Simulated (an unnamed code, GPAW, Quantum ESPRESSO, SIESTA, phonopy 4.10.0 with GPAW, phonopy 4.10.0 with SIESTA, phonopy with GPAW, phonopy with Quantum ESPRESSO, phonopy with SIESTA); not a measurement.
# SnTe (Fm-3m): frozen phonons in the unit cell, part 2 of 2

Aim: the zone-centre modes of SnTe (Fm-3m) from the forces on displaced atoms, in more than one program.

Quantum ESPRESSO 7.5; DFT PBEsol, scalar-relativistic, plane waves, PseudoDojo norm-conserving pseudopotentials (first level; the others are named where they enter).

So far, highest optical zone-centre mode (no LO-TO term) (cm⁻¹): step 5 (from forces to phonons, Quantum ESPRESSO PBEsol (own cell)) 27.3.

The database entry behind the starting cell differs from later determinations by our own check (about 0.3 % short), so it need not match the best structure at ambient conditions.

## Step 7: From forces to phonons, GPAW LDA

Level of this step: DFT LDA, scalar-relativistic, plane waves, GPAW PAW setups (phonopy 4.10.0 with GPAW).

Contents of phonons.py:

```python
import numpy as np
import phonopy

ph = phonopy.load('phonopy_disp.yaml', produce_fc=False, is_nac=False)
f = np.load('forces.npy')
ph.forces = f - f.mean(axis=1, keepdims=True)
ph.produce_force_constants()
ph.symmetrize_force_constants()
ph.run_qpoints([[0, 0, 0]])
print('THz', np.round(ph.qpoints.frequencies[0], 3))
ph.set_irreps([0, 0, 0], degeneracy_tolerance=0.05)
ph.show_irreps()
```

The run is started by

```console
python phonons.py
```

What it wrote:

```text
THz [-0.957 -0.957 -0.957 -0.    -0.    -0.   ]

-------------------------------
  Irreducible representations
-------------------------------
q-point: [0. 0. 0.]
Point group: m-3m
Point group at q-point: m-3m

Original rotation matrices:

     1         2         3         4         5         6
 --------  --------  --------  --------  --------  --------
  1  0  0  -1  0  0   1  1  1  -1 -1 -1   0  1  0   0 -1  0
  0  1  0   0 -1  0   0  0 -1   0  0  1   1  0  0  -1  0  0
  0  0  1   0  0 -1  -1  0  0   1  0  0  -1 -1 -1   1  1  1

     7         8         9        10        11        12
 --------  --------  --------  --------  --------  --------
  0  0 -1   0  0  1   0  0  1   0  0 -1  -1  0  0   1  0  0
  1  1  1  -1 -1 -1  -1 -1 -1   1  1  1   0 -1  0   0  1  0
  0 -1  0   0  1  0   1  0  0  -1  0  0   1  1  1  -1 -1 -1

    13        14        15        16        17        18
 --------  --------  --------  --------  --------  --------
 -1 -1 -1   1  1  1   0 -1  0   0  1  0   0  0  1   0  0 -1
  0  0  1   0  0 -1  -1  0  0   1  0  0   0  1  0   0 -1  0
  0  1  0   0 -1  0   0  0 -1   0  0  1  -1 -1 -1   1  1  1

    19        20        21        22        23        24
 --------  --------  --------  --------  --------  --------
 -1  0  0   1  0  0  -1 -1 -1   1  1  1   0 -1  0   0  1  0
  0  0 -1   0  0  1   1  0  0  -1  0  0   1  1  1  -1 -1 -1
  0 -1  0   0  1  0   0  0  1   0  0 -1  -1  0  0   1  0  0

    25        26        27        28        29        30
 --------  --------  --------  --------  --------  --------
  1  0  0  -1  0  0   1  1  1  -1 -1 -1   0  1  0   0 -1  0
 -1 -1 -1   1  1  1   0 -1  0   0  1  0   0  0  1   0  0 -1
  0  1  0   0 -1  0   0  0 -1   0  0  1   1  0  0  -1  0  0

    31        32        33        34        35        36
 --------  --------  --------  --------  --------  --------
  0  0 -1   0  0  1  -1 -1 -1   1  1  1   0 -1  0   0  1  0
[...]
37        38        39        40        41        42
 --------  --------  --------  --------  --------  --------
[...]
43        44        45        46        47        48
 --------  --------  --------  --------  --------  --------
[...]
Transformation matrix:

-0.500  0.000 -0.500
 0.000  0.500  0.500
 0.500  0.500  0.000

Rotation matrices after transformation matrix:

     E         i        C4        S4       C4^2       sgh
 --------  --------  --------  --------  --------  --------
[...]
C4        S4       C4^2       sgh       C2        sgd
 --------  --------  --------  --------  --------  --------
[...]
C4^2       sgh       C2        sgd       C3        S6
 --------  --------  --------  --------  --------  --------
[...]
C2        sgd       C3        S6        C4        S4
 --------  --------  --------  --------  --------  --------
[...]
C3        S6        C2        sgd       C3        S6
 --------  --------  --------  --------  --------  --------
[...]
C4        S4        C3        S6        C4        S4
 --------  --------  --------  --------  --------  --------
[...]
0  1  0   0 -1  0   0  0  1   0  0 -1   0  0  1   0  0 -1
  1  0  0  -1  0  0   1  0  0  -1  0  0   0 -1  0   0  1  0

    C3        S6        C2        sgd       C3        S6
 --------  --------  --------  --------  --------  --------
  0 -1  0   0  1  0  -1  0  0   1  0  0   0 -1  0   0  1  0
  0  0  1   0  0 -1   0  0  1   0  0 -1   0  0 -1   0  0  1
 -1  0  0   1  0  0   0  1  0   0 -1  0   1  0  0  -1  0  0

    C2        sgd       C3        S6        C4        S4
 --------  --------  --------  --------  --------  --------
 -1  0  0   1  0  0   0  1  0   0 -1  0   1  0  0  -1  0  0
  0  0 -1   0  0  1   0  0 -1   0  0  1   0  0 -1   0  0  1
  0 -1  0   0  1  0  -1  0  0   1  0  0   0  1  0   0 -1  0

Character table:

  1 (  -0.957): T1u
    ( 3,   0.0) ( 3, 180.0) ( 1,   0.0) ( 1, 180.0) ( 1, 180.0) ( 1,   0.0)
    ( 1,   0.0) ( 1, 180.0) ( 1, 180.0) ( 1,   0.0) ( 1, 180.0) ( 1,   0.0)
    ( 1, 180.0) ( 1,   0.0) ( 1, 180.0) ( 1,   0.0) ( 0,   0.0) ( 0,   0.0)
    ( 1, 180.0) ( 1,   0.0) ( 0,   0.0) ( 0,   0.0) ( 1,   0.0) ( 1, 180.0)
    ( 0,   0.0) ( 0,   0.0) ( 1, 180.0) ( 1,   0.0) ( 0,   0.0) ( 0,   0.0)
    ( 1,   0.0) ( 1, 180.0) ( 0,   0.0) ( 0,   0.0) ( 1,   0.0) ( 1, 180.0)
    ( 0,   0.0) ( 0,   0.0) ( 1, 180.0) ( 1,   0.0) ( 0,   0.0) ( 0,   0.0)
    ( 1, 180.0) ( 1,   0.0) ( 0,   0.0) ( 0,   0.0) ( 1,   0.0) ( 1, 180.0)

  4 (  -0.000): T1u
    ( 3,   0.0) ( 3, 180.0) ( 1,   0.0) ( 1, 180.0) ( 1, 180.0) ( 1,   0.0)
    ( 1,   0.0) ( 1, 180.0) ( 1, 180.0) ( 1,   0.0) ( 1, 180.0) ( 1,   0.0)
    ( 1, 180.0) ( 1,   0.0) ( 1, 180.0) ( 1,   0.0) ( 0,   0.0) ( 0,   0.0)
    ( 1, 180.0) ( 1,   0.0) ( 0,   0.0) ( 0,   0.0) ( 1,   0.0) ( 1, 180.0)
    ( 0,   0.0) ( 0,   0.0) ( 1, 180.0) ( 1,   0.0) ( 0,   0.0) ( 0,   0.0)
    ( 1,   0.0) ( 1, 180.0) ( 0,   0.0) ( 0,   0.0) ( 1,   0.0) ( 1, 180.0)
    ( 0,   0.0) ( 0,   0.0) ( 1, 180.0) ( 1,   0.0) ( 0,   0.0) ( 0,   0.0)
    ( 1, 180.0) ( 1,   0.0) ( 0,   0.0) ( 0,   0.0) ( 1,   0.0) ( 1, 180.0)
```

Worked out from the results:

| Item | Value |
| --- | --- |
| highest optical zone-centre mode (no LO-TO term) | -31.93 cm⁻¹ |
| lowest optical zone-centre mode | -31.93 cm⁻¹ |

No LO-TO term; unit eigenvectors of the mass-weighted matrix. The modes at Γ (shares of kinetic energy by element, %) (negative means imaginary):

```
mode  frequency (cm⁻¹)  symmetry  Sn %  Te %
   1             -31.9       T1u    52    48
   2             -31.9       T1u    52    48
   3             -31.9       T1u    52    48
   4               0.0       T1u    48    52
   5               0.0       T1u    48    52
   6               0.0       T1u    48    52
```

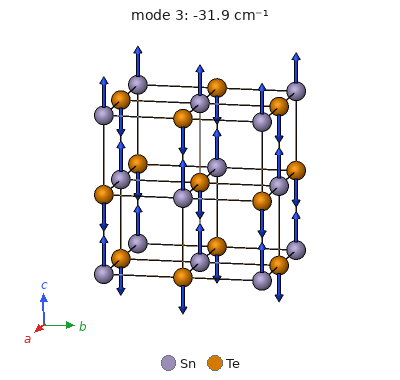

Displacement patterns of mode 3 at Γ; arrows are exaggerated. Some periodic images of atoms are drawn too.

The highest optical mode goes from 27 cm⁻¹ in the first level to 32i cm⁻¹ in the same cell, which was relaxed with PBEsol and not with LDA. An imaginary mode of 32i cm⁻¹ appears.

## Step 8: The two compared: Quantum ESPRESSO PBEsol PseudoDojo 68 (own cell) and GPAW LDA 500

Both runs label their modes, so like is set beside like.

Worked out from the results:

* root-mean-square difference: 59.21 cm⁻¹
* largest difference: 59.21 cm⁻¹

Optical modes, paired by symmetry label. Frequencies side by side, by row:

```
q (reciprocal lattice)  mode  Quantum ESPRESSO PBEsol PseudoDojo 68 (own cell) (cm⁻¹)  GPAW LDA 500 (cm⁻¹)
                 0 0 0     4                                                    27.28               -31.93
                 0 0 0     5                                                    27.28               -31.93
                 0 0 0     6                                                    27.28               -31.93
```

The largest difference on the solved modes is 59.2 cm⁻¹, 217 % of the first level's highest frequency, on a mode that goes from 27 to 32i cm⁻¹.

## Step 9: Displaced cells, SIESTA PBEsol DZP

Strictly confined atomic orbitals (DZP) keep the basis small; forces then carry an error of the basis and a ripple from the real-space grid.

This step: DFT PBEsol, numerical atomic orbitals (DZP), PseudoDojo norm-conserving pseudopotentials converted to PSML (SIESTA 5.4.2).

Contents of forces.py:

```python
import os
import numpy as np
from ase.io import read, write
from ase.units import Rydberg
from ase.calculators.siesta import Siesta
from ase.calculators.siesta.parameters import Species
from glob import glob

def calculator(label):
    return Siesta(label='siesta', directory=label, command='mpirun -n 2 siesta < PREFIX.fdf > PREFIX.out', xc='PBEsol', basis_set='DZP',
                  energy_shift=0.01 * Rydberg, mesh_cutoff=800 * Rydberg, spin='non-polarized', pseudo_path=os.path.abspath('pseudo'), symlink_pseudos=True,
                  species=[Species(symbol=e, basis_set='DZP', pseudopotential=e + '.psml') for e in ['Sn', 'Te']],
                  fdf_arguments={'kgrid.MonkhorstPack': ['8 0 0 0.0', '0 8 0 0.0', '0 0 8 0.0'], 'SCF.DM.Tolerance': 1e-6, 'MaxSCFIterations': 200, 'SCF.MustConverge': True,
                                 'ElectronicTemperature': '0.1 eV', 'SCF.Mixer.Weight': 0.2, 'SCF.Mixer.History': 8, 'Diag.ParallelOverK': True,
                                 'Grid.CellSampling': ['0.5 0.5 0.0', '0.5 0.0 0.5', '0.0 0.5 0.5']})

forces = []
for name in sorted(glob('POSCAR-*')):
    atoms = read(name, format='vasp')
    atoms.calc = calculator(name.replace('POSCAR', 'disp'))
    forces.append(atoms.get_forces())
    print(name, 'energy', round(atoms.get_potential_energy(), 6), 'eV  largest force', round(float(abs(forces[-1]).max()), 5), 'eV/A', flush=True)
np.save('forces.npy', np.array(forces))
```

Contents of POSCAR:

```
Sn Te
 1.0000000000000000
    -3.1456980999999993    0.0000000000000000    3.1456980999999979
     0.0000000000000000    3.1456980999999962    3.1456980999999966
    -3.1456980999999993    3.1456980999999975    0.0000000000000000
 Sn  Te 
   1   1
Direct
 -0.0000000000000000  0.0000000000000000  0.0000000000000000
  0.4999999999999998  0.5000000000000000  0.5000000000000001
```

Contents of displace.py:

```python
import phonopy
from phonopy.interface.calculator import read_crystal_structure, write_supercells_with_displacements

cell, info = read_crystal_structure('POSCAR', interface_mode='vasp')
ph = phonopy.Phonopy(cell, supercell_matrix=[1, 1, 1], primitive_matrix='P')
ph.generate_displacements(distance=0.02)
write_supercells_with_displacements('vasp', ph.supercell, ph.supercells_with_displacements)
ph.save('phonopy_disp.yaml')
print(len(ph.supercells_with_displacements), 'displaced supercells of', len(ph.supercell), 'atoms')
```

The run is started by

```console
python displace.py
python forces.py
```

What it wrote:

```text
POSCAR-001 energy -4986.759487 eV  largest force 0.01617 eV/A
POSCAR-002 energy -4986.759488 eV  largest force 0.01626 eV/A
```

Hardware: 2 MPI ranks of Arm Neoverse V2, shared host.

Numbers from this step:

```
net force left over, by displaced cell : 7.00e-5, 1.20e-4 eV/Å
```

The largest force component is 0.016 eV/Å.

## Step 10: From forces to phonons, SIESTA PBEsol DZP

phonons.py is that of step 7.

The run is started by

```console
python phonons.py
```

What it wrote:

```text
THz [-0.     0.     0.     2.133  2.133  2.133]

-------------------------------
  Irreducible representations
-------------------------------
q-point: [0. 0. 0.]
Point group: m-3m
Point group at q-point: m-3m

Original rotation matrices:

     1         2         3         4         5         6
 --------  --------  --------  --------  --------  --------
  1  0  0  -1  0  0   1  1  1  -1 -1 -1   0  1  0   0 -1  0
  0  1  0   0 -1  0   0  0 -1   0  0  1   1  0  0  -1  0  0
  0  0  1   0  0 -1  -1  0  0   1  0  0  -1 -1 -1   1  1  1

     7         8         9        10        11        12
 --------  --------  --------  --------  --------  --------
[...]
13        14        15        16        17        18
 --------  --------  --------  --------  --------  --------
[...]
37        38        39        40        41        42
[...]
43        44        45        46        47        48
[...]
Transformation matrix:

-0.500  0.000 -0.500
 0.000  0.500  0.500
 0.500  0.500  0.000

[...]
C4        S4       C4^2       sgh       C2        sgd
[...]
C4^2       sgh       C2        sgd       C3        S6
[...]
C2        sgd       C3        S6        C4        S4
[...]
C3        S6        C2        sgd       C3        S6
[...]
C4        S4        C3        S6        C4        S4
[...]
C3        S6        C2        sgd       C3        S6
 --------  --------  --------  --------  --------  --------
[...]
C2        sgd       C3        S6        C4        S4
 --------  --------  --------  --------  --------  --------
[...]
0  0 -1   0  0  1   0  0 -1   0  0  1   0  0 -1   0  0  1
  0 -1  0   0  1  0  -1  0  0   1  0  0   0  1  0   0 -1  0

Character table:

  1 (  -0.000): T1u
    ( 3,   0.0) ( 3, 180.0) ( 1,   0.0) ( 1, 180.0) ( 1, 180.0) ( 1,   0.0)
    ( 1,   0.0) ( 1, 180.0) ( 1, 180.0) ( 1,   0.0) ( 1, 180.0) ( 1,   0.0)
    ( 1, 180.0) ( 1,   0.0) ( 1, 180.0) ( 1,   0.0) ( 0,   0.0) ( 0,   0.0)
[...]
4 (   2.133): T1u
[...]
( 0,   0.0) ( 0,   0.0) ( 1, 180.0) ( 1,   0.0) ( 0,   0.0) ( 0,   0.0)
    ( 1, 180.0) ( 1,   0.0) ( 0,   0.0) ( 0,   0.0) ( 1,   0.0) ( 1, 180.0)
```

Numbers from this step:

```
highest optical zone-centre mode (no LO-TO term) : 71.14 cm⁻¹
lowest optical zone-centre mode                  : 71.14 cm⁻¹
```

No LO-TO term; unit eigenvectors of the mass-weighted matrix. Modes at Γ, with each element's share of the kinetic energy:

| mode | frequency (cm⁻¹) | symmetry | Sn % | Te % |
| --- | --- | --- | --- | --- |
| 1 | 0.0 | T1u | 48 | 52 |
| 2 | 0.0 | T1u | 48 | 52 |
| 3 | 0.0 | T1u | 48 | 52 |
| 4 | 71.1 | T1u | 52 | 48 |
| 5 | 71.1 | T1u | 52 | 48 |
| 6 | 71.1 | T1u | 52 | 48 |

The highest optical mode goes from 27 cm⁻¹ in the first level to 71 cm⁻¹ in the same cell.

## Step 11: Side by side: Quantum ESPRESSO PBEsol PseudoDojo 68 (own cell) and SIESTA PBEsol DZP

Numbers from this step:

```yaml
root_mean_square_difference: 43.86 cm⁻¹
largest_difference: 43.86 cm⁻¹
```

Optical modes, paired by symmetry label. Frequencies side by side, by row:

```csv
q (reciprocal lattice),mode,Quantum ESPRESSO PBEsol PseudoDojo 68 (own cell) (cm⁻¹),SIESTA PBEsol DZP (cm⁻¹)
0 0 0,4,27.28,71.14
0 0 0,5,27.28,71.14
0 0 0,6,27.28,71.14
```

The largest difference on the solved modes is 43.9 cm⁻¹, 161 % of the first level's highest frequency, on a mode that goes from 27 to 71 cm⁻¹. With one functional a miss of this size is no scatter between programs: it points to the atomic-orbital basis or the pseudopotentials of the second run.

## Step 12: The ladder

Results are set side by side.

Optical modes at the zone centre, no LO-TO term. Levels:

| level | volume (Å³/atom) | highest (cm⁻¹) | median (cm⁻¹) | lowest optical (cm⁻¹) | imaginary modes |
| --- | --- | --- | --- | --- | --- |
| Quantum ESPRESSO PBEsol PseudoDojo 68 (own cell) | 31.13 | 27.3 | 27.3 | 27.3 | 0 |
| GPAW LDA 500 | 31.13 | -31.9 | -31.9 | -31.9 | 3 |
| SIESTA PBEsol DZP | 31.13 | 71.1 | 71.1 | 71.1 | 0 |

The highest mode spans -31.9 to 71.1 cm⁻¹ over the rows.

## Step 13: Outcome

| Quantity | Value |
| --- | --- |
| space group after relaxation | Fm-3m |
| highest and lowest optical mode, Quantum ESPRESSO PBEsol PseudoDojo 68 (own cell) | 27 and 27 cm⁻¹ |
| highest and lowest optical mode, GPAW LDA 500 | -32 and -32 cm⁻¹ |
| highest and lowest optical mode, SIESTA PBEsol DZP | 71 and 71 cm⁻¹ |
| highest optical zone-centre mode (no LO-TO term) (first level) | 27.3 cm⁻¹ |

What this shows: With Quantum ESPRESSO PBEsol the optical modes of SnTe at the zone centre lie at 27 cm⁻¹, so it is stable at Γ. Without the LO-TO term the highest polar mode is the transverse one. In the first level's cell, SIESTA PBEsol DZP misses Quantum ESPRESSO PBEsol PseudoDojo 68 by 161 %, and GPAW LDA 500, the farthest, misses it by 217 % of its highest frequency (root mean square). GPAW LDA 500 and SIESTA PBEsol DZP stand 378 % apart by the same measure. Imaginary modes count as negative numbers here; near zero a small change of the force constants moves a frequency far, so these shares overstate differences in soft modes and another measure could rank the levels otherwise. Only GPAW LDA 500 has imaginary modes at the zone centre. No LO-TO term was added to the displaced-cell results, so polar modes near Γ lack their splitting. These are harmonic frequencies at zero temperature: anharmonic shifts and linewidths and thermal expansion are left out. Spin-orbit coupling is left out, which can matter for the heavy elements here. The unnamed code's run uses PAW files made for PBE under another functional. The electrons are smeared by 0.1 eV in the forces, which acts like an electron temperature; in a metal or semimetal, modes can move by several per cent with it and with the k mesh.

[Host names and launcher messages were left out of these logs when they were recorded.]

[Logs are printed without paths, hosts, clocks, repeated set-up lines and the standing remarks that a program may print on its own settings, such as how far it seeks lower states.]

[Hosts, paths, dates, database ids (printed as entryN), source tags and the programs' standing remarks are cut or masked in the printed files.]
